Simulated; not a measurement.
**Co: density, localisation and related maps**

Input file:

```
crystal:
  lattice:
    - [2.5190008694, 0.0251900087, 0.0251900087]
    - [-1.2376852472, 2.1689237408, 0.0092201831]
    - [0.04091, 0.04091, 4.091]
  atoms:
    - { symbol: Co, position: [0.3333333333, 0.6666666667, 0.25], spin: 2.0 }
    - { symbol: Co, position: [0.6666666667, 0.3333333333, 0.75], spin: 2.0 }
magnetization:
  spin_polarized: true
kpoints:
  mp_grid: { grid: [19, 19, 10] }
scf:
  occupations: { method: fermi_dirac, width: 0.05 }
hamiltonian:
  xc: pbesol
  pseudopotentials: { kind: paw }
output:
  forces: true
  stress: true
  eigenvalues: true
  efg: { contact_densities: true }
  write_density: true
  write_potential: true
  elf: true
  volumetric_format: npy
```

Run with:

```sh
dft run input.yaml --threads 1 --pin off --max-ram 3072MiB --backend cpu --events-out ev --progress --plain --runs-dir out
```

Below, planes, directions and counts refer to the conventional cell (a = 2.50 Å, b = 2.52 Å, c = 4.09 Å, α = 91.15°, β = 90.43°, γ = 119.13°).

Space group P-1; changed on purpose from its base cell (equal xy, yz and zx shear strains of +2 %, PAW files); computed pressure about −16 GPa in this cell; spin-polarised.

All numbers below come from DFT, PBEsol, PAW with the program's default frozen-core files, scalar-relativistic.

Core electrons are frozen (PAW), and the valence fields are smoothed inside the atomic spheres.

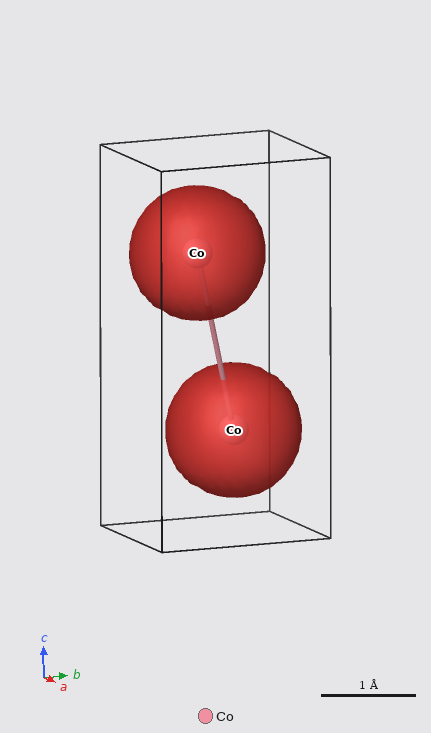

Figure 1. Isosurface of the spin density at +0.2 e/Å³ (red), seen slightly off an axis. Sticks mark near contacts.

Describe the spin distribution.

Answer. The spin density sits on Co: +1.7 μB (×2) in one cell of 2 atoms: parallel moments (a ferromagnetic arrangement) in this solution. The cell of the calculation (2 atoms) carries 3.3 μB of net spin moment.

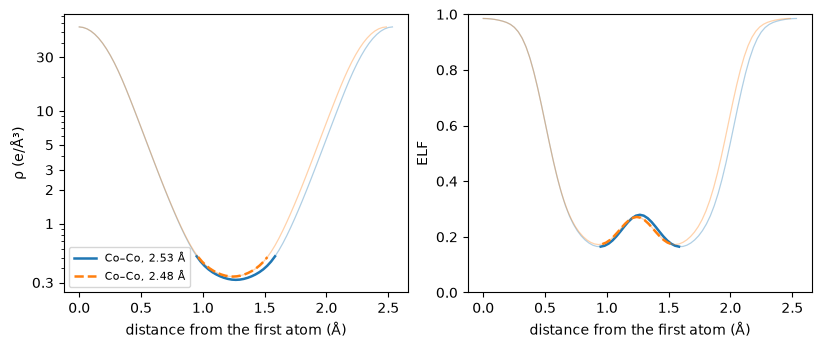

Figure 2. Valence charge density (pseudo) and electron localisation function along straight lines between neighbouring atoms. Thin, pale parts lie inside the atomic spheres.

Compare the contacts.

Answer. Co–Co (2.53 Å): ρ at the midpoint is about 0.32 e/Å³; the ELF is about 0.30 at the midpoint: no localised pair shows between them.
Co–Co (2.48 Å): ρ at the midpoint is about 0.34 e/Å³; the ELF is about 0.25 at the midpoint (no shared electron pair shows on this line).

Does the calculation make it a metal, or give it a gap?

Answer. It is metallic or semimetallic at this level of theory: no gap opens.

Run time: the run behind this (2 atoms in its input) needed 2.6 min of wall time on one thread of Arm Neoverse V2, with a peak memory of 1.5 GiB. The host was shared, and the program was a development build.
